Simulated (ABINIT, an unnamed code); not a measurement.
# AlN (Fm-3m): from Born charge to LO-TO splitting

How high does the longitudinal optical mode of AlN (Fm-3m) lie, given the transverse one, the Born charge and ε∞?

Program: ABINIT 10.8.3. Level of theory: DFT LDA, scalar-relativistic, plane waves, PseudoDojo stringent norm-conserving pseudopotentials. Results are calculated unless marked as measured.

## (1) The relaxed structure

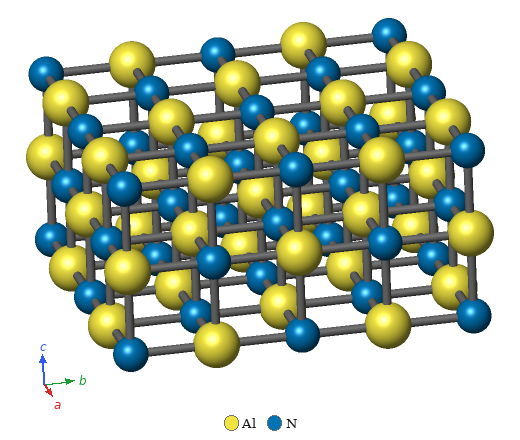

Start, viewed slightly off an axis; aluminium yellow, nitrogen blue. 2×2×1 cells are drawn. This picture shows the conventional cell, with its axes. Some periodic images of atoms are drawn too.

This is the cell after its relaxation at this level of theory, not the database cell from which that began.

## (2) What the response run gave

A linear-response run on the relaxed cell, with the response to an electric field; only its zone-centre results are used. Cutoff 36 Ha, k mesh 6×6×6 with shifts.

Numbers of over 12 decimals in the logs are rounded to 6 here.

The log of the run:

```text
[banners, grids, parts of the stress and lines that vanish by symmetry left out]
- input  file    -> dfpt_gamma.abi
- output file    -> dfpt_gamma.abo
- root for input  files -> dfpt_gammai
[...]
DATASET    1 : space group Fm -3 m (#225); Bravais cF (face-center cubic)
[...]
nfft =       27000          nkpt =         432
[...]
DATASET    2 : space group Fm -3 m (#225); Bravais cF (face-center cubic)
[...]
nfft =       27000          nkpt =         432
[...]
== DATASET  1 ==================================================================
[...]
cutoff_energies: {ecut:  36.0, pawecutdg:  -1.0, }
[...]
-  7.00000   5.00000  180309                  znucl, zion, pspdat
[...]
Perturbation : derivative vs k along direction   1
[...]
-ETOT  1  -16.827347945187     -1.683E+01 2.503E+00 0.000E+00
 ETOT  2  -16.876762887528     -4.941E-02 6.646E-02 0.000E+00
 ETOT  3  -16.877168639515     -4.058E-04 1.381E-04 0.000E+00
 ETOT  4  -16.877173542760     -4.903E-06 7.606E-06 0.000E+00
 ETOT  5  -16.877173615005     -7.225E-08 5.487E-08 0.000E+00
[...]
At SCF step   13   max residual=  9.99E-21 < tolwfr=  1.00E-20 =>converged.
[...]
Perturbation : derivative vs k along direction   2
[...]
-ETOT  1  -16.827347943961     -1.683E+01 2.503E+00 0.000E+00
[...]
At SCF step   13   max residual=  9.99E-21 < tolwfr=  1.00E-20 =>converged.
[...]
Perturbation : derivative vs k along direction   3
[...]
-ETOT  1  -16.827347942734     -1.683E+01 2.503E+00 0.000E+00
[...]
At SCF step   13   max residual=  9.99E-21 < tolwfr=  1.00E-20 =>converged.
[...]
1        1       1.3976225517   -0.0000000000
     1        2      -0.6988112758   -0.0000000000
     1        3      -0.6988112758    0.0000000000
     2        1      -0.6988112758   -0.0000000000
     2        2       1.3976225517   -0.0000000000
     2        3       0.6988112758   -0.0000000000
     3        1      -0.6988112758    0.0000000000
     3        2       0.6988112758   -0.0000000000
     3        3       1.3976225517   -0.0000000000
[...]
== DATASET  2 ==================================================================
[...]
cutoff_energies: {ecut:  36.0, pawecutdg:  -1.0, }
[...]
Perturbation : displacement of atom   1   along direction   1
[...]
-ETOT  1   2.439670     -1.420E+01 1.227E-01 2.963E+02
[...]
At SCF step    8       vres2   =  3.10E-13 < tolvrs=  1.00E-10 =>converged.
[...]
At SCF step    7       vres2   =  1.77E-12 < tolvrs=  1.00E-10 =>converged.
[...]
-ETOT  1   1.354640     -6.771E+00 2.982E+00 5.358E+02
[...]
ETOT  6   1.216987     -1.289E-10 1.245E-11 1.621E-09
 ETOT  7   1.216987     -1.449E-12 2.682E-13 1.689E-12
 At SCF step    7       vres2   =  1.69E-12 < tolvrs=  1.00E-10 =>converged.
[...]
Dielectric tensor, in cartesian coordinates,
[...]
1    4   1    4         4.9556912139        -0.0000000000
   1    4   2    4         0.0000000000        -0.0000000000
   1    4   3    4         0.0000000000        -0.0000000000
   2    4   1    4         0.0000000000        -0.0000000000
   2    4   2    4         4.9556912139        -0.0000000000
   2    4   3    4        -0.0000000000        -0.0000000000
   3    4   1    4         0.0000000000        -0.0000000000
   3    4   2    4        -0.0000000000        -0.0000000000
   3    4   3    4         4.9556912139        -0.0000000000
  Effective charges, in cartesian coordinates,
[...]
1    1   1    4         2.9268778248         0.0000000000
   2    1   1    4         0.0000000000         0.0000000000
   3    1   1    4        -0.0000000000         0.0000000000
   1    2   1    4        -2.9270523191         0.0000000000
   2    2   1    4        -0.0000000000         0.0000000000
[...]
Effective charges, in cartesian coordinates,
[...]
Rigid-atom elastic tensor , in cartesian coordinates,
[...]
Rigid-atom proper piezoelectric tensor, in cartesian coordinates,
[...]
2    4   2    6         0.0000000000         0.0000000000
   2    4   3    6         0.0000000000         0.0000000000
   3    4   1    5         0.0000000000         0.0000000000
   3    4   2    5         0.0000000000         0.0000000000
   3    4   3    5         0.0000000000         0.0000000000
   3    4   1    6         0.0000000000         0.0000000000
   3    4   2    6         0.0000000000         0.0000000000
   3    4   3    6         0.0000000000         0.0000000000
  Phonon wavevector (reduced coordinates) :  0.00000  0.00000  0.00000
 Phonon energies in Hartree :
[...]
Phonon frequencies in cm-1    :
-  1.581743E+00  1.581743E+00  1.581743E+00  4.840121E+02  4.840121E+02
-  4.840121E+02
  Phonon at Gamma, with non-analyticity in the
[...]
Phonon energies in Hartree :
[...]
Phonon frequencies in cm-1    :
-  1.581743E+00  1.581743E+00  1.581752E+00  4.840121E+02  4.840121E+02
-  8.996088E+02
  Phonon at Gamma, with non-analyticity in the
[...]
Phonon energies in Hartree :
[...]
Phonon frequencies in cm-1    :
-  1.581743E+00  1.581743E+00  1.581752E+00  4.840121E+02  4.840121E+02
-  8.996088E+02
  Phonon at Gamma, with non-analyticity in the
[...]
Phonon energies in Hartree :
[...]
Phonon frequencies in cm-1    :
-  1.581743E+00  1.581743E+00  1.581752E+00  4.840121E+02  4.840121E+02
-  8.996088E+02
[...]
fcart2     0.0000000000E+00  0.0000000000E+00  0.0000000000E+00
           strten2     0.0000000000E+00  0.0000000000E+00  0.0000000000E+00
================================================================================
```

```tsv
quantity	value
cell volume Ω (Å³)	16.045
mass of Al (u)	26.982
mass of N (u)	14.007
Born charge of Al, raw (e)	2.927
Born charge of N, raw (e)	-2.927
ε∞	4.956
ω(TO) after the sum rule (cm⁻¹)	484.0
```

## (3) The calculation

The charges must sum to zero over the cell; taking off their mean, 0.000 e, leaves Z* = 2.927 e on Al. In the polar mode Al moves against N, so the reduced mass is μ = 26.98 × 14.01 / 40.99 = 9.220 u.

A longitudinal wave builds up a field that adds to the restoring force: ω(LO)² = ω(TO)² + 4π Z*² / (μ Ω ε∞), in Hartree atomic units. With μ = 16808 electron masses and Ω = 108.27 bohr³ the second term is 1.1938e-05 Ha², or 575023 cm⁻² (1 Ha = 219474.6 cm⁻¹).

So ω(LO) = √(234266 + 575023) = 899.6 cm⁻¹, and by the Lyddane-Sachs-Teller relation ε₀ = ε∞ (ω(LO)/ω(TO))² = 17.12.

## (4) Check against the program

The analysis program adds the same non-analytic term to the full matrix.

The log of the run:

```text
[banners, grids, parts of the stress and lines that vanish by symmetry left out]
-outvars_anaddb: echo values of input variables ----------------------

 Flags :
[...]
Dielectric Tensor and Effective Charges
[...]
Effective charge tensors after
[...]
Phonon wavevector (reduced coordinates) :  0.00000  0.00000  0.00000
 Phonon energies in Hartree :
[...]
Phonon energies in meV     :
-  0.000000E+00  0.000000E+00  0.000000E+00  6.000924E+01  6.000924E+01
-  6.000924E+01
 Phonon frequencies in cm-1    :
-  0.000000E+00  0.000000E+00  0.000000E+00  4.840071E+02  4.840071E+02
-  4.840071E+02
 Phonon frequencies in Thz     :
-  0.000000E+00  0.000000E+00  0.000000E+00  1.451017E+01  1.451017E+01
-  1.451017E+01
 Phonon energies in Kelvin  :
-  0.000000E+00  0.000000E+00  0.000000E+00  6.963783E+02  6.963783E+02
-  6.963783E+02
[...]
-  1  0.00000000E+00 -8.09253125E-07  3.65839086E-03
-     0.00000000E+00  0.00000000E+00  0.00000000E+00
-  2  0.00000000E+00 -8.09253091E-07  3.65839070E-03
-     0.00000000E+00  0.00000000E+00  0.00000000E+00
[...]
-  1  2.87161352E-07 -3.65839085E-03 -8.09253126E-07
-     0.00000000E+00  0.00000000E+00  0.00000000E+00
-  2  2.87161340E-07 -3.65839069E-03 -8.09253092E-07
-     0.00000000E+00  0.00000000E+00  0.00000000E+00
[...]
-  1  3.65839093E-03  2.87161356E-07  0.00000000E+00
-     0.00000000E+00  0.00000000E+00  0.00000000E+00
-  2  3.65839078E-03  2.87161344E-07  0.00000000E+00
-     0.00000000E+00  0.00000000E+00  0.00000000E+00
[...]
-  1  0.00000000E+00  0.00000000E+00  2.63587778E-03
-     0.00000000E+00  0.00000000E+00  0.00000000E+00
-  2  0.00000000E+00  0.00000000E+00 -5.07755854E-03
-     0.00000000E+00  0.00000000E+00  0.00000000E+00
[...]
-  1  1.47829419E-07 -2.63587778E-03  0.00000000E+00
-     0.00000000E+00  0.00000000E+00  0.00000000E+00
-  2 -2.84767577E-07  5.07755853E-03  0.00000000E+00
-     0.00000000E+00  0.00000000E+00  0.00000000E+00
[...]
-  1  2.63587778E-03  1.47829419E-07  0.00000000E+00
-     0.00000000E+00  0.00000000E+00  0.00000000E+00
-  2 -5.07755853E-03 -2.84767577E-07  0.00000000E+00
-     0.00000000E+00  0.00000000E+00  0.00000000E+00
[...]
-     1          0.000000    -0.000000     0.000000     0.000000
-     2          0.000000    -0.000000    -0.000000     0.000000
-     3          0.000000     0.000000     0.000000     0.000000
-     4         -0.000000     0.000000     3.946354     3.946354
-     5          0.000221    -3.946354     0.000000     3.946354
-     6          3.946354     0.000221     0.000000     3.946354
[...]
-   1     Real    0.0000E+00  0.0000E+00  0.0000E+00  0.0000E+00  0.0000E+00  0.0000E+00  0.0000E+00
[...]
-  2.696933E+01
 Phonon energies in Kelvin  :
-  0.000000E+00  0.000000E+00  0.000000E+00  6.963783E+02  6.963783E+02
-  1.294324E+03
[...]
-  1  0.00000000E+00  8.10227400E-07 -3.65839086E-03
-     0.00000000E+00  0.00000000E+00  0.00000000E+00
-  2  0.00000000E+00  8.10227365E-07 -3.65839070E-03
-     0.00000000E+00  0.00000000E+00  0.00000000E+00
[...]
Phonon at Gamma, with non-analyticity in the
[...]
Phonon energies in Hartree :
[...]
Phonon energies in meV     :
-  0.000000E+00  0.000000E+00  0.000000E+00  6.000924E+01  6.000924E+01
-  1.115362E+02
 Phonon frequencies in cm-1    :
-  0.000000E+00  0.000000E+00  0.000000E+00  4.840071E+02  4.840071E+02
-  8.996001E+02
 Phonon frequencies in Thz     :
-  0.000000E+00  0.000000E+00  0.000000E+00  1.451017E+01  1.451017E+01
-  2.696933E+01
 Phonon energies in Kelvin  :
-  0.000000E+00  0.000000E+00  0.000000E+00  6.963783E+02  6.963783E+02
-  1.294324E+03
[...]
Phonon at Gamma, with non-analyticity in the
[...]
Phonon energies in Hartree :
[...]
Phonon energies in meV     :
-  0.000000E+00  0.000000E+00  0.000000E+00  6.000924E+01  6.000924E+01
-  1.115362E+02
 Phonon frequencies in cm-1    :
-  0.000000E+00  0.000000E+00  0.000000E+00  4.840071E+02  4.840071E+02
-  8.996001E+02
 Phonon frequencies in Thz     :
-  0.000000E+00  0.000000E+00  0.000000E+00  1.451017E+01  1.451017E+01
-  2.696933E+01
 Phonon energies in Kelvin  :
-  0.000000E+00  0.000000E+00  0.000000E+00  6.963783E+02  6.963783E+02
-  1.294324E+03
[...]
-  1  3.57444784E-07 -3.65839025E-03 -2.20383180E-06
-     0.00000000E+00  0.00000000E+00  0.00000000E+00
-  2  3.57407806E-07 -3.65839013E-03 -2.20386867E-06
-     0.00000000E+00  0.00000000E+00  0.00000000E+00
[...]
-  1  3.65839087E-03  3.57088517E-07  5.49563175E-07
-     0.00000000E+00  0.00000000E+00  0.00000000E+00
-  2  3.65839076E-03  3.57125455E-07  5.49600105E-07
-     0.00000000E+00  0.00000000E+00  0.00000000E+00
[...]
-  1  4.68885445E-04  1.58463278E-03 -2.05351822E-03
-     0.00000000E+00  0.00000000E+00  0.00000000E+00
-  2 -9.03225980E-04 -3.05251850E-03  3.95574448E-03
-     0.00000000E+00  0.00000000E+00  0.00000000E+00
[...]
-  1  2.10048746E-03 -1.45631044E-03 -6.44177023E-04
-     0.00000000E+00  0.00000000E+00  0.00000000E+00
-  2 -4.04622251E-03  2.80532790E-03  1.24089461E-03
-     0.00000000E+00  0.00000000E+00  0.00000000E+00
[...]
Direction                     Dielectric constant
[...]
Elastic Tensor (clamped ion) (unit:10^2GP):
[...]
Elastic Tensor (relaxed ion) (unit:10^2GP):
[...]
0.0000000  -0.0000000   0.0000000   0.0000000   0.3023992  -0.0000000
   0.0000000   0.0000000  -0.0000000   0.0000000  -0.0000000   0.3023992
-
```

```tsv
quantity	by hand	program
ω(LO) (cm⁻¹)	899.6	899.6
ε₀	17.12	17.12
```

## (5) Results

| Property | Result |
| --- | --- |
| TO mode | 484.0 cm⁻¹ |
| LO mode | 899.6 cm⁻¹ |
| static dielectric constant | 17.12 |

The LO mode of AlN (Fm-3m) lies at 900 cm⁻¹, 416 cm⁻¹ above the TO mode; the formula meets the program within 0.1 cm⁻¹, as it must for a cubic crystal with one polar mode. ω(LO)² − ω(TO)² goes with Z*²/ε∞: an error of 5 % in ε∞ would move the LO mode by 15.3 cm⁻¹, and semilocal functionals tend to overestimate ε∞. These are harmonic values at zero temperature, at the volume of this functional, for the structure held cubic; stability elsewhere in the zone is no part of this calculation.

Wall times in the study that this comes from, which may hold more runs than are used here (ABINIT, LDA, AlN, 2 atoms, k-mesh 6×6×6, cutoff 36 Ha), on shared hosts:

| run | hardware | wall time |
| --- | --- | --- |
| single point | 2 MPI ranks of Arm Neoverse V2 | 3.8 s |
| zone-centre linear response | 2 MPI ranks of Arm Neoverse V2 | 2.7 min |
| zone-centre analysis | 1 thread of Arm Neoverse V2 | 0.52 s |

Each time is that of one step. Some steps read the files of earlier runs, which need not all be listed here.

[Host names and launcher messages were left out of these logs when they were recorded.]

[Logs are printed without paths, hosts, clocks, repeated set-up lines and the standing remarks that a program may print on its own settings, such as how far it seeks lower states.]

[Hosts, paths, dates, database ids (printed as entryN), source tags and the programs' standing remarks are cut or masked in the printed files.]
